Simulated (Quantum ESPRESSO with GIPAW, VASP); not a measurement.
# Do plane-wave codes agree on the shieldings of SiO2 (Cristobalite)?

The database entry behind the starting cell lists a temperature of 340 K, so it need not match the best structure at ambient conditions.

The same structure and functional (PBE) go through two programs with their own PAW files. All values are calculated, scalar-relativistic and without spin-orbit coupling, include the cores, and leave out the macroscopic shape term.

Space group P4_12_12 (No. 92); atoms are numbered in the order of the file.

```xyz
12
Lattice="4.9820 0.0000 0.0000 0.0000 4.9820 0.0000 0.0000 0.0000 6.9630" Properties=species:S:1:pos:R:3 pbc="T T T"
Si    3.9805    1.0015    5.2222
Si    3.4925    3.4925    3.4815
Si    1.0015    3.9805    1.7408
Si    1.4895    1.4895    0.0000
O     0.5155    1.1951    5.7227
O     1.2959    3.0065    0.5004
O     4.4665    3.7869    2.2412
O     3.6861    1.9755    3.9819
O     3.0065    1.2959    6.4626
O     3.7869    4.4665    4.7218
O     1.9755    3.6861    2.9811
O     1.1951    0.5155    1.2403
```

- VASP 6.6.1: LCHIMAG, datasets Si and O (PBE 64), 560 eV, mesh 4×4×3
- gipaw.x (a patched development version of Quantum ESPRESSO): pslibrary recipes Si n and O n, 55 Ry, mesh 3×3×2

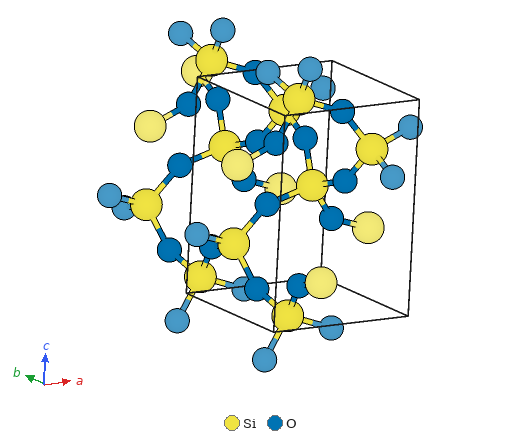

The structure (silicon yellow, oxygen blue). 1×2×1 cells are drawn. Some periodic images of atoms are drawn too.

**Question.** How far do the isotropic shieldings agree, site by site?

```csv
site,like atoms,σ VASP (ppm),σ gipaw.x (ppm),span VASP,span gipaw.x
Si1,4,435.7,435.2,7.3,7.5
O5,8,214.6,217.5,89.2,88.5
```

VASP and gipaw.x, which both use linear response, differ by -2.9 ppm on O5 and by +0.4 ppm on Si1, the extremes here. VASP's shape term for a sphere would add 7.6 ppm to every site.

Measured cost of this study's runs, whether or not they are used above (PBE, SiO2, 12 atoms), on shared hosts:

| program | run | k-mesh | cutoff | hardware | wall time |
| --- | --- | --- | --- | --- | --- |
| Quantum ESPRESSO's pw.x | SCF | 3×3×2 | 55 Ry | 4 MPI ranks of Arm Neoverse V1 | 69 s |
| Quantum ESPRESSO's gipaw.x | NMR shieldings | 3×3×2 | 55 Ry | 4 MPI ranks of Arm Neoverse V1 | 2.8 min |
| VASP | NMR shieldings and field gradients | 4×4×3 | 560 eV | 4 MPI ranks of Intel Xeon Platinum 8488C (Sapphire Rapids) | not given |

Each time is that of one step. Some steps read the files of earlier runs, which need not all be listed here.

[Logs are printed without paths, hosts, clocks, repeated set-up lines and the standing remarks that a program may print on its own settings, such as how far it seeks lower states.]

[Hosts, paths, dates, database ids (printed as entryN), source tags and the programs' standing remarks are cut or masked in the printed files.]

[This study's Quantum ESPRESSO runs used a patched development version (8.0dev).]
